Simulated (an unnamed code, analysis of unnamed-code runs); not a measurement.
# Charge state +1 of V_F-V_F (F2 centre) in LiF (Fm-3m), part 2 of 2

Aim: the structure, spin and electronic states of V_F-V_F (F2 centre) in LiF (Fm-3m) with charge +1. The model is a cell of 64 host atoms with 2 F taken out.

unnamed code; plane-wave PAW DFT, r2SCAN; relaxation and single points of a defect supercell at fixed charge in a uniform background.

So far: The structure; Geometry, r2SCAN.

## 2. Geometry, r2SCAN (continued)

Level of this step: plane-wave PAW DFT, r2SCAN; relaxation of all atoms of a defect supercell at fixed charge in a uniform background (unnamed code).

The steps of the relaxation:

```tsv
step	energy less that of the first step (eV)	largest force component (eV/Å)
1	0.0000	0.9446
2	-0.7834	0.4613
3	-1.1004	0.0775
4	-1.0733	0.2000
5	-1.1100	0.0076
```

Relaxation step 4 was tried and not accepted.

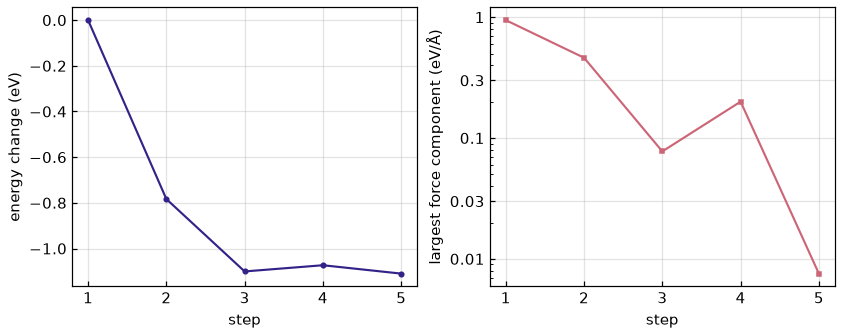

Energy and largest force along the relaxation.

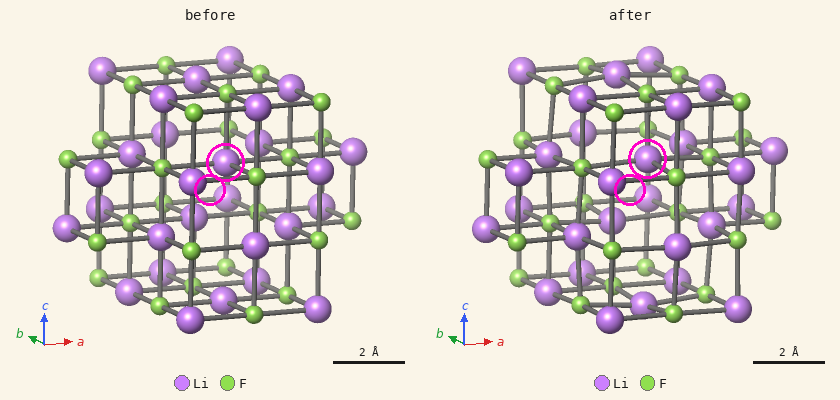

Before and after: the atoms that start within 5 Å of the centre. Li11, which moves most, is ringed if it is among them. A ring with no atom in it marks the empty centre.

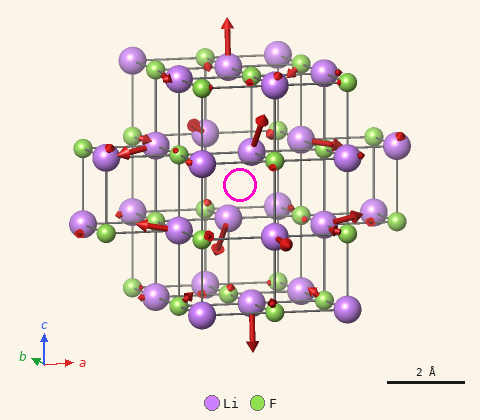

Displacements in the relaxation from the typed sites near the centre, exaggerated, the mean shift taken out; the longest in the cell stands for 0.17 Å. A ring marks the centre wherever it is empty.

The atoms that moved most (Å, from the sites as typed, ahead of the random displacement, the mean shift of all atoms taken out):

```tsv
atom	dx	dy	dz	length
Li11	-0.001	-0.123	0.123	0.174
Li18	0.000	0.123	-0.122	0.174
Li26	0.000	0.012	0.135	0.136
Li27	0.000	0.135	0.012	0.135
Li3	0.000	-0.135	-0.012	0.135
Li4	0.000	-0.012	-0.134	0.135
Li55	0.114	-0.020	-0.020	0.118
Li24	-0.114	-0.020	-0.020	0.118
```

The largest force component ends at 0.0076 eV/Å, within the tolerance of 0.01 eV/Å. The energy fell by 1.11 eV, counted from the randomly displaced start.

Neighbours of the ideal centre at the end:

```tsv
atom	distance (Å)
Li18	1.584
Li11	1.585
F51	2.450
F44	2.451
F20	2.461
F13	2.461
Li55	2.514
Li32	2.517
Li24	2.525
Li2	2.529
```

## 3. Single point on the relaxed structure

This run also reports how far each state near the gap is spread, and the spin density at the nuclei.

Input file qp1_M1.point/input.yaml:

```yaml
crystal:
  checkpoint: "../qp1_M1.relax_smeared.run"
  host: checkpoint
total_charge: 1
basis:
  ecutwfc: 500
  xc_grid: 2
hamiltonian:
  xc: r2scan
kpoints:
  mp_grid: { grid: [1, 1, 1] }
magnetization:
  spin_polarized: true
  initial_magnetization: 1
  spin_locking: { lock_magnetization: hard }
scf:
  occupations: { method: fermi_dirac, width: 0.01 }
  max_iter: 100
output:
  forces: true
  eigenvalues: true
  charged_corrections:
    epsilon: 2.09
    static_epsilon: 9.0
    defect_position: [0.25, 0.375, 0.375]
  eigenstates: { localisation: true }
  populations: true
  efg: {}
  band_densities: [{ bands: [v1, v1] }, { bands: [c1, c1] }]
  write_density: true
  write_potential: true
  volumetric_format: npy
checkpoint:
  read: "../qp1_M1.relax_smeared.run"
  write: "../qp1_M1.point.run"
  compress: false
  write_wavefunctions: false
  write_every: 100000
```

Command:

```bash
$ dft run input.yaml --threads 4 --pin off --max-ram 14131MiB --backend cpu --events-out ev --progress --plain --runs-dir out
```

Numbers of over 12 decimals in the logs are rounded to 6 here.

The log of the run:

```text
[...]
crystal.checkpoint: the structure is that of <dir>, a `relax` run, at its step 5: its result, under r2scan at a charge of 1 e; 62 atoms read, 0 with a starting moment; crystal.structure_sha256 for this input is
[...]
Crystal: 62 atoms, lattice volume = 508.030 Å³
Basis set: ecut = 500 eV, 12965 PW (Γ), exchange–correlation on 120×120×120 points (8 copies of the dense FFT grid, shifted against one another)
Bands: 215, of which v1, the nominal top of the filled ones, is band 153 counted from 1 (152 counted from 0)
Symmetry: 1 space group operations
[...]
k-points: 1
[...]
Stability of the state it starts from, as read at its close in the collinear treatment: not read, because the mixer in use, unlike msr1, does not test its closes by its own steps (another_mixer); its run was given moments
Starting moments: Σ|m| = 1 μB on 62 of 62 sites; this step starts from the density that it was given
[...]
SCF iter   1: F=—  HF=-30965.243394 eV  |F-HF|=—  |Δ(HF+E_count)|=         —  Δρ=5.95e-7 (↑5.95e-7 ↓5.26e-7)  dr2=1.27e-8  dr2_τ=1.03e-10  dr2_m=1.99e-11  M=1.000 μB ∫|m|=1.019 μB  β_m=1.20  ethr=1.32e-11  ⟨swp⟩=4.5  Hψ=1035  notcnv=0
[...]
SCF iter   2: F=-30965.243394 eV  HF=-30965.243394 eV  |F-HF|=7.97e-9  |Δ(HF+E_count)|=  1.67e-10  Δρ=4.31e-7 (↑4.05e-7 ↓4.31e-7)  dr2=7.64e-9  dr2_τ=5.81e-11  dr2_m=2.39e-12  M=1.000 μB ∫|m|=1.019 μB  ethr=4.16e-12  ⟨swp⟩=4.5  Hψ=1354  notcnv=0
SCF 1 converged in 2 iterations: F = -30965.243394 eV  dr2 = 7.64e-9
[...]
this state was not tested for a lower state beside it, because the mixer in use, unlike msr1, does not test its closes by its own steps (another_mixer; see scf.mixing.algorithm and scf.lower_state_search)
SCF converged after 2 iterations
Magnetization: 1.0000 μB (153.0000 up, 152.0000 down)
Absolute magnetization: 1.0198 μB (∫|ρ↑−ρ↓|, with the PAW one-centre terms)
[...]
Per-site moments (μB) at R_I (Å): [(6.700179561568307e-5, 0.819611), (0.00481198, 0.775989), (0.00272778, 0.775068), [... 59 left out ...]
Free energy (F): -30965.243394 eV
[...]
Internal energy: -30965.243394 eV  (E = F + TS)
E sigma→0 (E₀):  -30965.243394 eV
Fermi energy:    6.986364 (↑ 7.069865, ↓ 4.026526) eV
[...]
--- Forces (eV/Å), atoms counted from 1 ---
  atom   1  Li    -0.00098700     0.00023915     0.00039119
  atom   2  Li     0.00281416     0.00247848     0.00348432
  [... 8 atoms left out ...]
  atom  11  Li     0.00200275     0.00750902    -0.00657568
  [... 1 atom left out ...]
  atom  13  F      0.00292917    -0.00160125     0.00118624
  [... 4 atoms left out ...]
  atom  18  Li    -0.00028299    -0.00645345     0.00504761
  [... 1 atom left out ...]
  atom  20  F      0.00338322     0.00344505    -0.00078164
  [... 3 atoms left out ...]
  atom  24  Li     0.00516420    -0.00328616    -0.00261421
  [... 7 atoms left out ...]
  atom  32  Li    -0.00362266     0.00171426     0.00173564
  [... 11 atoms left out ...]
  atom  44  F     -0.00463091    -0.00043759     0.00086673
  [... 6 atoms left out ...]
  atom  51  F     -0.00285123    -0.00107602    -0.00139322
  [... 3 atoms left out ...]
  atom  55  Li    -0.00415914    -0.00284706    -0.00243494
  [... 7 atoms left out ...]
  max |Σ_I F_I| component: 6.36e-3 eV/Å
--- PAW observables at the nuclei: V_zz in 10²¹ V/m², potentials from the cell's mean, atoms counted from 1 ---
  [... 2 lines on atoms farther from the defect left out ...]
  atom   2  Li V_zz =    +0.073948   η = 0.0187   by run symmetry: allowed
            electrostatic potential = -167.270792 V   contact ρ = 94.069899 e/Å³   contact ρ_s (e/Å³): all electrons +0.052843, valence +0.049741
  [... 16 lines on atoms farther from the defect left out ...]
  atom  11  Li V_zz =    +0.073314   η = 0.7319   by run symmetry: allowed
[...]
atom  13  F  V_zz =    +0.159251   η = 0.5401   by run symmetry: allowed
[...]
atom  18  Li V_zz =    +0.073566   η = 0.7301   by run symmetry: allowed
[...]
atom  20  F  V_zz =    +0.157693   η = 0.5578   by run symmetry: allowed
[...]
atom  24  Li V_zz =    +0.073588   η = 0.0175   by run symmetry: allowed
[...]
atom  32  Li V_zz =    +0.073849   η = 0.0182   by run symmetry: allowed
[...]
atom  44  F  V_zz =    +0.157281   η = 0.5331   by run symmetry: allowed
[...]
atom  51  F  V_zz =    +0.158444   η = 0.5020   by run symmetry: allowed
[...]
atom  55  Li V_zz =    +0.073788   η = 0.0135   by run symmetry: allowed
[...]
--- Charged-cell corrections in eV (Makov–Payne, q = +1.000 e, ε = 2.090 of the electrons, 9.000 with the ions) ---
[...]
E_corr1          = +1.224947  (monopole, q²α_M/2εL)
  F Makov-Payne    = n/a  (the rows are of the electrons' constant alone; dft place-levels tells what screens the charge)
[...]
--- Band table (eV) ---
[...]
--- Löwdin populations: 62 sites ---
  site symbol       q [e]    m [muB]
     0     Li      2.2045     0.0007
     1     Li      2.2300     0.0427
  [... 8 atoms left out ...]
    10     Li      2.3563     0.1934
  [... 1 atom left out ...]
    12      F      7.7419     0.0159
  [... 4 atoms left out ...]
    17     Li      2.3564     0.1934
  [... 1 atom left out ...]
    19      F      7.7419     0.0159
  [... 3 atoms left out ...]
    23     Li      2.2300     0.0427
  [... 7 atoms left out ...]
    31     Li      2.2300     0.0428
  [... 11 atoms left out ...]
    43      F      7.7419     0.0159
  [... 6 atoms left out ...]
    50      F      7.7420     0.0159
  [... 3 atoms left out ...]
    54     Li      2.2300     0.0427
  [... 7 atoms left out ...]
  spilling = 0.005938 (of n_electrons = 305.000000)
--- Band densities, each state counted as filled ---
  window                                       electrons  max residual (eV)  cut levels
  bands: [v1, v1]                    1.000000 + 1.000000             6.3e-5           0
  bands: [c1, c1]                    1.000000 + 1.000000             6.2e-5           0
```

The job ended after 24 s (4 threads of Arm Neoverse V1, shared host; peak memory 1.1 GiB; 92 s of CPU time).

From eigenstates.tsv, first k-point; energies on the run's zero. The participation number counts the atoms that a state is spread over, of 62; bands count from 0.

```tsv
spin	band	energy (eV)	occupation	participation	largest share on	share
down	146	0.134	1.00	18.0	F36	0.06
down	147	0.144	1.00	17.6	F12	0.07
down	148	0.153	1.00	17.0	F12	0.09
down	149	0.266	1.00	30.1	F30	0.05
down	150	0.285	1.00	29.5	F37	0.05
down	151	0.287	1.00	30.7	F45	0.04
down	152	7.759	0.00	12.8	Li11	0.16
down	153	8.890	0.00	15.9	Li11	0.09
down	154	11.130	0.00	56.7	Li11	0.04
down	155	12.096	0.00	26.1	Li24	0.07
down	156	12.186	0.00	33.8	Li11	0.06
up	147	0.135	1.00	17.5	F12	0.07
up	148	0.144	1.00	16.7	F12	0.09
up	149	0.260	1.00	29.8	F30	0.05
up	150	0.279	1.00	29.4	F37	0.05
up	151	0.282	1.00	30.6	F45	0.04
up	152	6.214	1.00	9.7	Li11	0.20
up	153	7.926	0.00	14.9	Li11	0.10
up	154	10.953	0.00	55.8	Li11	0.04
up	155	11.889	0.00	21.3	Li24	0.08
up	156	11.948	0.00	30.9	Li27	0.06
up	157	12.239	0.00	23.6	Li11	0.11
```

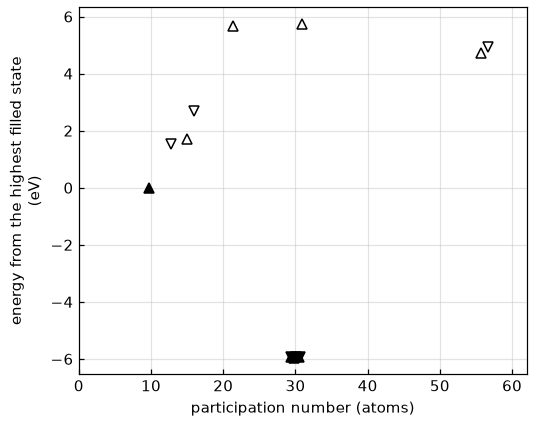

States next to the filling edge at the first k-point: energy against spread. Filled marks are occupied, open marks empty; triangles up and down are the spins.

Under r2SCAN at the zone centre alone, the highest filled state is spin up, spread over 10 of 62 atoms, and the lowest empty one, 1.55 eV above it, is spin down, spread over 13 of 62 atoms.

Valence electrons by atom (Löwdin), nearest atoms first, with the excess over far atoms of the same element, which can also hold differences between inequivalent host sites (the log counts sites from 0):

```tsv
atom	distance from the centre (Å)	electrons	excess
Li18	1.58	2.356	0.152
Li11	1.58	2.356	0.152
F51	2.45	7.742	0.003
F44	2.45	7.742	0.003
F20	2.46	7.742	0.002
F13	2.46	7.742	0.003
Li55	2.51	2.230	0.025
Li32	2.52	2.230	0.025
```

The atoms' spheres hold 0.18 of the 1 μB, none over 0.02 μB.

Isotropic hyperfine couplings from the contact spin densities (Fermi contact term with core polarisation, no dipolar part), the largest:

```tsv
atom	isotope	distance from the centre (Å)	contact spin density (e/Å³)	A (MHz)
F44	19F	2.45	0.399	248.6
F20	19F	2.46	0.398	248.4
F51	19F	2.45	0.398	248.3
F13	19F	2.46	0.398	248.3
Li18	7Li	1.58	0.274	70.5
Li11	7Li	1.58	0.274	70.5
F7	19F	4.20	0.0997	62.2
F30	19F	4.19	0.0996	62.1
F29	19F	3.69	0.0919	57.3
F28	19F	3.69	0.0919	57.3
```

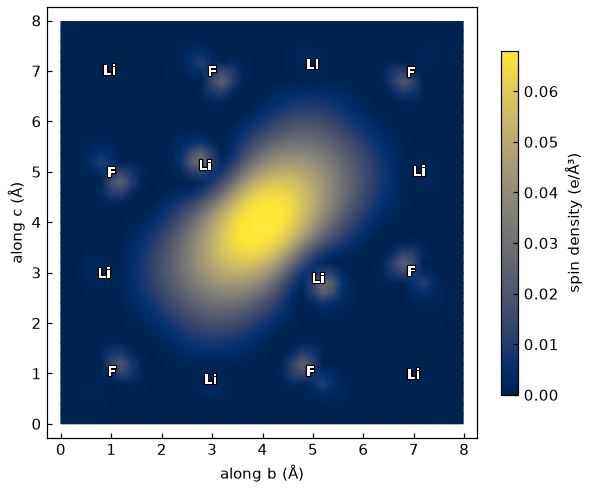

Spin density in the bc plane at fractional x = 0.250, through the centre, with atoms of Li and F within 0.45 Å of it.

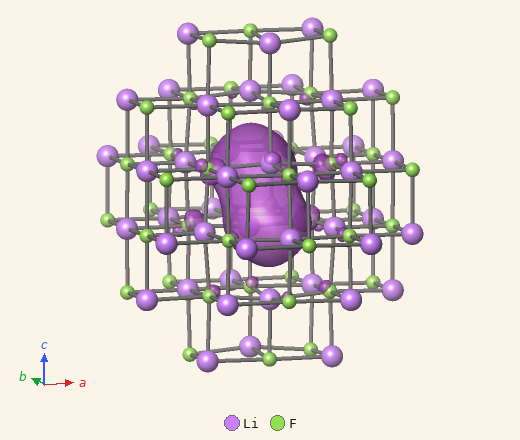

Surface of spin density = 0.014 e/Å³, which holds about 70 % of the integral of its size. Atoms within 5.5 Å of the centre are drawn.

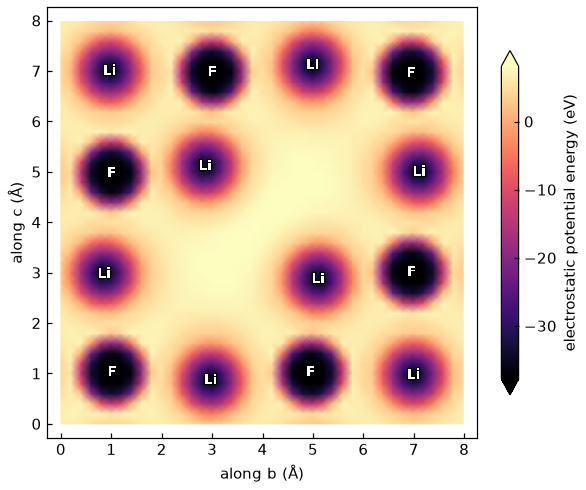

Electrostatic potential energy in the bc plane at fractional x = 0.250, through the centre, with atoms of Li and F within 0.45 Å of it. With pseudopotentials it is smooth inside the atoms' cores, unlike the true potential.

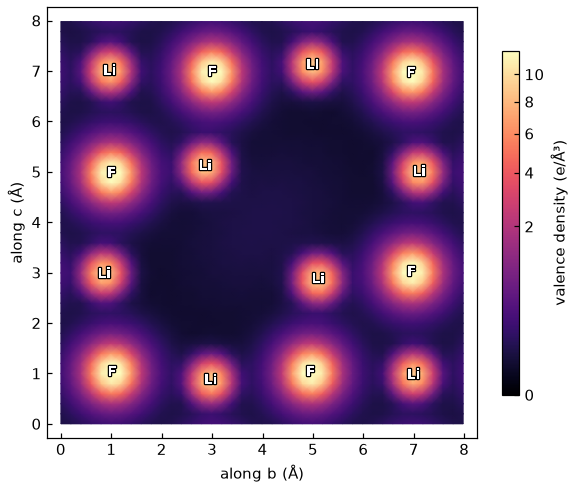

Valence density in the bc plane at fractional x = 0.250, through the centre, with atoms of Li and F within 0.45 Å of it. It is the smooth field of the valence electrons, not physical close to the nuclei. The colour scale is stretched toward low values.

From the caveats of place-levels on the r2SCAN run of this state at the zone centre alone, each cut to its opening words:

- charge +1 (1 μB): its only k-point is the zone centre, where a defect's energies can be off by tenths of an eV or more
- charge +1 (1 μB): flagged: stability check not made

## 4. Summary of results

```yaml
charge: +1
total_moment: 1.00 μB, locked in the input
energy_gained_in_the_first_finished_relaxation_of_this_state_as_set_up: 1.11 eV, from the randomly displaced start
largest_displacement_from_the_ideal_sites: 0.17 Å
atoms_nearest_to_the_centre: Li 1.58, Li 1.58, F 2.45, F 2.45, F 2.46, F 2.46, Li 2.51, Li 2.52 Å
correction_by_place_levels_image_charge_and_alignment_r2scan: -0.05 eV
highest_filled_state_at_the_first_k_point: spin up, spread over 10 of 62 atoms
lowest_empty_state_at_the_first_k_point: 1.55 eV above it, spin down, spread over 13 of 62 atoms
largest_contact_hyperfine_coupling: 249 MHz (19F, F44)
```

In words: At charge +1 the cell relaxes by 1.11 eV from its start (a figure that depends in part on that start) in its first finished relaxation; after the last one (r2SCAN) atoms stand up to 0.17 Å from the ideal sites; at the first k-point the highest filled state is spread over 10 of 62 atoms and the lowest empty one lies 1.55 eV above it. place-levels (r2SCAN) holds charge +1 at 1 μB, and puts (+2/+1) at 5.72 eV and (+1/0) at 6.84 eV above the valence top, with a gap of 10.33 eV. The energy fell by 1.110 eV from the randomly displaced start; against the sites as typed, Li11 ends farthest off, by 0.17 Å, once the mean shift is taken out. Against a neutral run at the same places, place-levels reads the difference in charge as narrow (1.28 Å where it is widest against the cell, wide from 1.38 Å); the carrier so read can be that of either run. What this leaves open: sampling at the zone centre alone can move energies of charged and open-shell states by tenths of an eV or more in cells of this size; the images are only 8.0 Å apart; r2SCAN makes the gap too small and tends to spread out bound carriers.

[Logs are printed without paths, hosts, clocks, repeated set-up lines and the standing remarks that a program may print on its own settings, such as how far it seeks lower states.]

[Hosts, paths, dates, database ids (printed as entryN), source tags and the programs' standing remarks are cut or masked in the printed files.]

[A defect's name tells the site on which it was built; relaxed atoms can leave that site.]

[For some hosts the program warned that the k-mesh of the response run may be too coarse for force constants and the static dielectric constant; such warnings are not shown here.]
